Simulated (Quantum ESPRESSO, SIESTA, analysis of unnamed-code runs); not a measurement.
# ZrO2 (P2_1/c):Ta_Zr, a ladder of methods on one cell (SIESTA)

Question: at which Fermi levels does Ta_Zr in ZrO2 (P2_1/c) change its charge, and how much of the answer depends on the k-points? The model is a cell of 96 host atoms with 1 Zr taken out and 1 Ta put in.

Method: SIESTA numerical-orbital DFT, PBEsol, DZP basis, PseudoDojo 0.4.1 potentials converted to PSML; charged supercells in a uniform background, point-charge correction with alignment at far sites, in SIESTA 5.4.2.

## Step 1: The starting structure

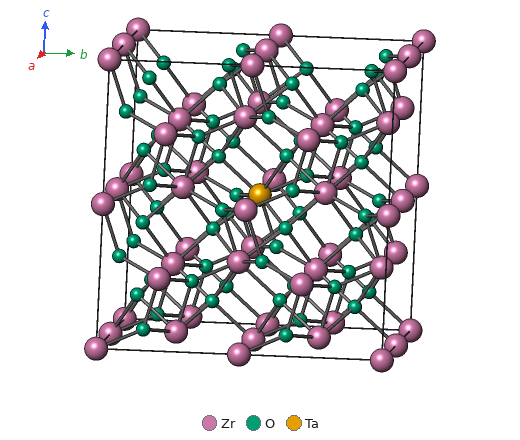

The cell as given, slightly off an axis (zirconium pink, oxygen teal, tantalum orange). Bonds to atoms that aren't drawn are left out. Some periodic images of atoms are drawn too.

The cell holds 96 atoms: 31 Zr, 64 O and 1 Ta. Cell: a = 10.318 Å, b = 10.502 Å, c = 10.601 Å, α = 90.0°, β = 99.5°, γ = 90.0°. It derives from ZrO2 (space group P2_1/c). Nearest the centre at fractional (0.639, 0.521, 0.605): Ta88 at 0.00 Å, O90 at 2.07 Å, O24 at 2.07 Å, O68 at 2.16 Å, O77 at 2.17 Å, O91 at 2.19 Å, O93 at 2.24 Å, O58 at 2.25 Å.

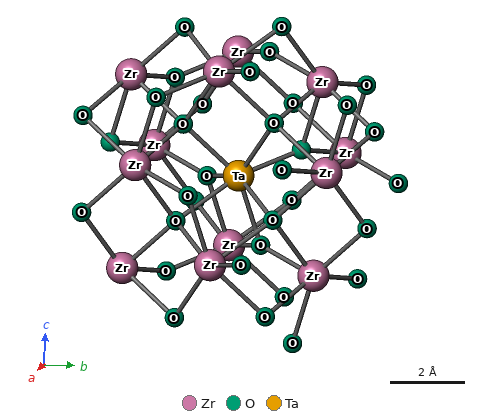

The atoms within 5 Å of the centre.

Screening for the image-charge correction: ε∞ = principal values (4.97, 5.42, 5.43), ε0 = principal values (16.75, 21.22, 23.28), from a response run on this crystal (DFPT, PBEsol, Quantum ESPRESSO) at that run's own cell.

The cell's shortest repeat is 10.3 Å.

The primitive cell was relaxed at this level beforehand, to 141.63 Å³.

The defect-free supercell was relaxed beforehand, from displaced atoms: they ended at most 0.01 Å from the sites they started about, so the symmetric structure holds.

## Step 2: Band edges

Levels are counted from the valence top, which comes from the unit cell, dense mesh; the energy of the host comes from the defect-free supercell at the defects' own k-points, so that the host's part of the sampling error cancels.

The input, host.fdf:

```
SystemName                      ZrO2
SystemLabel                     host
NumberOfSpecies                 2
NumberOfAtoms                   12
%block ChemicalSpeciesLabel
  1   40 Zr
  2    8 O
%endblock ChemicalSpeciesLabel
LatticeConstant                 1.0 Ang
%block LatticeVectors
     5.159161000    -0.000001000     0.000524000
    -0.000001000     5.251008000     0.000002000
    -0.874208000     0.000002000     5.227891000
%endblock LatticeVectors
AtomicCoordinatesFormat         Fractional
%block AtomicCoordinatesAndAtomicSpecies
     0.722101366     0.957508947     0.790158920  1
     0.722102136     0.542493202     0.290158217  1
     0.277897476     0.457506989     0.709841783  1
     0.277896987     0.042493529     0.209841655  1
     0.074768961     0.154814734     0.834546189  2
     0.074769196     0.345186563     0.334546212  2
     0.552396510     0.258023130     0.017318844  2
     0.447602959     0.758023123     0.482681437  2
     0.552396298     0.241977448     0.517318754  2
     0.447602941     0.741977442     0.982681347  2
     0.925230578     0.654814389     0.665453597  2
     0.925230231     0.845186218     0.165453620  2
%endblock AtomicCoordinatesAndAtomicSpecies
%block kgrid.MonkhorstPack
    6   0   0  0.00
    0   6   0  0.00
    0   0   6  0.00
%endblock kgrid.MonkhorstPack
XC.Functional                   GGA
XC.Authors                      PBEsol
PAO.BasisSize                   DZP
PAO.EnergyShift                 0.005 Ry
Mesh.Cutoff                     300 Ry
OccupationFunction              FD
ElectronicTemperature           0.01 eV
MaxSCFIterations                150
SCF.MustConverge                true
SCF.Mixer.Method                Pulay
SCF.Mixer.Weight                0.2
SCF.Mixer.History               10
SCF.DM.Tolerance                1.0e-4
SCF.H.Tolerance                 1.0e-3 eV
WriteForces                     true
Charge.Mulliken                 end
Diag.ParallelOverK              true
```

The run is started by

```
OMP_NUM_THREADS=1 mpirun -n 4 siesta host.fdf > host.out
```

The log of the run:

```text
Version         : 5.4.2

                           ***********************
                           *  WELCOME TO SIESTA  *
                           ***********************

[...]
reinit: Reading from file host.fdf

reinit: -----------------------------------------------------------------------
reinit: System Name: ZrO2
reinit: -----------------------------------------------------------------------
reinit: System Label: host
reinit: -----------------------------------------------------------------------

initatom: Reading input for the pseudopotentials and atomic orbitals ----------
Species number:   1 Atomic number:   40 Label: Zr
Species number:   2 Atomic number:    8 Label: O

[... pseudopotential checks and orbital generation ...]

prinput: Basis input

PAO.BasisType split

%block ChemicalSpeciesLabel
    1   40 Zr                      # Species index, atomic number, species label
    2    8 O                       # Species index, atomic number, species label
%endblock ChemicalSpeciesLabel

%block PAO.Basis                 # Define Basis set
# WARNING: This information might be incomplete!
[...]
siesta:       Hartree =    1640.907803
siesta:         Exch. =   -1834.687197
siesta:         Corr. =    -150.935496
siesta:   Exch.-corr. =   -1985.622693
siesta:  Ion-electron =   -7472.853364
siesta:       Ion-ion =   -5272.724637
siesta:         Total =   -9115.595421
siesta:         Fermi =      -5.909829
[...]
siesta: Stress tensor (static) (eV/Ang**3):
siesta:     0.000509   -0.000001   -0.000307
siesta:    -0.000001   -0.000001    0.000001
siesta:    -0.000307    0.000001    0.000420
[...]
siesta: Cell volume =        141.630132 Ang**3
[...]
siesta: Pressure (static):
siesta:                Solid            Molecule  Units
siesta:          -0.00000337         -0.00000337  Ry/Bohr**3
siesta:          -0.00030923         -0.00030972  eV/Ang**3
siesta:          -0.49543662         -0.49623182  kBar
[...]
mulliken: Qtot =       96.000

Mulliken Atomic Populations:
Atom #   charge [q] valence [e]  Species
     1     1.522189   10.477811  Zr
     2     1.522188   10.477812  Zr
     3     1.522188   10.477812  Zr
     4     1.522189   10.477811  Zr
     5    -0.706520    6.706520  O
     6    -0.706519    6.706519  O
     7    -0.815670    6.815670  O
[...]
11    -0.706520    6.706520  O
    12    -0.706519    6.706519  O
 Total     0.000000

Job completed
```

Run time: 47 s. Hardware: 4 MPI ranks of Arm Neoverse N1, shared host; peak memory 0.9 GiB; 3.1 min of CPU time.

The gap at this level is 3.29 eV.

Test of the sampling: at one point at (¼, ¼, ¼) the host's energy lies under 1 meV an atom below its value on the primitive cell's dense mesh, close enough for the relaxations.

(Continued in part 2 of 3.)

[Logs are printed without paths, hosts, clocks, repeated set-up lines and the standing remarks that a program may print on its own settings, such as how far it seeks lower states.]

[Hosts, paths, dates, database ids (printed as entryN), source tags and the programs' standing remarks are cut or masked in the printed files.]

[For some hosts the program warned that the k-mesh of the response run may be too coarse for force constants and the static dielectric constant; such warnings are not shown here.]

[Charge tables in the logs are Mulliken or Hirshfeld populations, whose sizes and signs can differ; where basis functions stand at a vacancy, SIESTA counts their charge against the missing atom's valence.]

[In relaxation paths of CP2K, step 0 can be the structure after the first move, since the trajectory file begins there, and the last row can be the final structure solved once more.]

[This study's Quantum ESPRESSO runs used version 7.5.]
